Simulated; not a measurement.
# C₂HSi (quartet): trial inputs and their diagnosis

2 inputs are run for C₂HSi (quartet) as typed; the log has to tell whether the result can be used and what must change.

Program: an electronic-structure code, Gaussian basis. Level of theory: the settings change from run to run. These are calculated values, not measurements.

24 further runs of the same task are left out: 5 that didn't finish, 19 set aside as unsound or not needed. Runs told in other sessions of the task aren't counted.

**1. The geometry**

The geometry is a PBE0/def2-TZVP stationary point (not a proven minimum) of the parent state, kept for this charge and spin.

4 atoms, charge 0, spin multiplicity 4.

Atoms are counted from 1 here; the program's logs count them from 0.

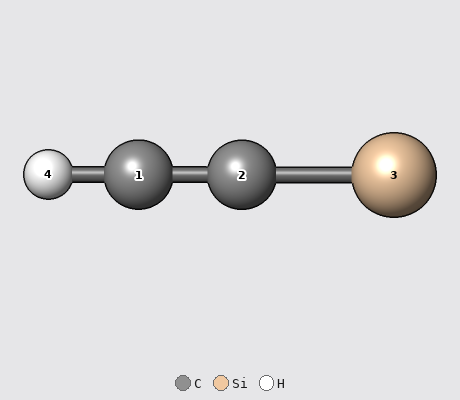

The structure; carbon grey, silicon light orange, hydrogen white; atoms are numbered from 1 in the order of the file.

**2. Input 1**

The input, in.yaml:

```yaml
crystal:
  periodic: [false, false, false]
  atoms:
    - {symbol: C, position_ang: [0.000000, 0.000000, 0.794175]}
    - {symbol: C, position_ang: [0.000000, 0.000000, -0.427825]}
    - {symbol: Si, position_ang: [0.000000, 0.000000, -2.227125]}
    - {symbol: H, position_ang: [0.000000, 0.000000, 1.860775]}
basis:
  gaussian: {orbitals: 6-31G, fitting: {mean_field: def2-universal-jkfit}}
magnetization: {spin_polarized: false, initial_magnetization: 4}
correlation: {active_space: {window: {electrons: 5, orbitals: 8}, states: [{multiplicity: 4, weights: [0.5, 1]}], root: 0}}
accuracy: high
```

On the command line:

```bash
> dft run in.yaml --threads 1 --pin off --events-out ev --progress --plain --max-ram 2393MiB
```

Log:

```text
Error: a molecule whose nuclei and cores have a total charge of 27 cannot have a net charge of 0 together with 4 unpaired electrons
```

Wall time 0.03 s (1 thread of Arm Neoverse V1, shared host).

**Diagnosis.** The run was refused. The number of unpaired electrons doesn't fit the electron count. To mend it, make charge and initial_magnetization agree.

**3. Input 2**

The input, in.yaml:

```yaml
crystal:
  periodic: [false, false, false]
  atoms:
    - {symbol: C, position_ang: [0.000000, 0.000000, 0.794175]}
    - {symbol: C, position_ang: [0.000000, 0.000000, -0.427825]}
    - {symbol: Si, position_ang: [0.000000, 0.000000, -2.227125]}
    - {symbol: H, position_ang: [0.000000, 0.000000, 1.860775]}
basis:
  gaussian: {orbitals: cc-pVDZ}
magnetization: {spin_polarized: false, initial_magnetization: 3}
correlation: {active_space: {window: {electrons: 6, orbitals: 5}}}
accuracy: high
```

The command is unchanged.

Log:

```text
Functional definition: HF
  name "HF"
  cite "Fock, Z. Phys. 61, 126 (1930) doi:10.1007/BF01340294"
  parent pbe
  exchange = exact_x
  correlation = 0
1004 factors; integrals over basis functions are off by at most 2.9e-9 eV
mean field evaluation 1: about -9929.5612 eV, gradient 2.4e1 eV
mean field evaluation 2: about -9929.5715 eV, gradient 2.4e1 eV
mean field evaluation 4: about -9933.1035 eV, gradient 9.5e0 eV
mean field evaluation 8: about -9934.1437 eV, gradient 3.8e-1 eV
mean field evaluation 16: about -9934.1530 eV, gradient 1.1e-6 eV
mean field evaluation 32: about -9932.6038 eV, gradient 1.1e-1 eV
mean field -9934.15299668 eV, -365.0733890173 hartree, gradient 5.1e-8 eV, S^2 3.750000; 2 other end points of the search recorded, 0 dependent functions left out
reference -9934.15299668 eV, -365.0733890173 hartree; 15, 12 occupied and 36, 39 virtual orbitals, 1004 factors
Error: 6 electrons in 5 orbitals form no window around the highest filled level of the reference
```

It took 1.3 s on 1 thread of Arm Neoverse V1, shared host.

Diagnosis: The run stopped with an error. The active window can't be built from these electrons and orbitals. To mend it, choose counts that fit the spin, the electrons and the basis.

**4. Summary**

| input | level | ended | cause | time |
| --- | --- | --- | --- | --- |
| 1 | CASSCF(5,8)/6-31G | refused | the number of unpaired electrons doesn't fit the electron count | 0.03 s |
| 2 | CASSCF(6,5)/cc-pVDZ | stopped by an error | the active window can't be built from these electrons and orbitals | 1.3 s |

1 refused, 1 stopped by an error.
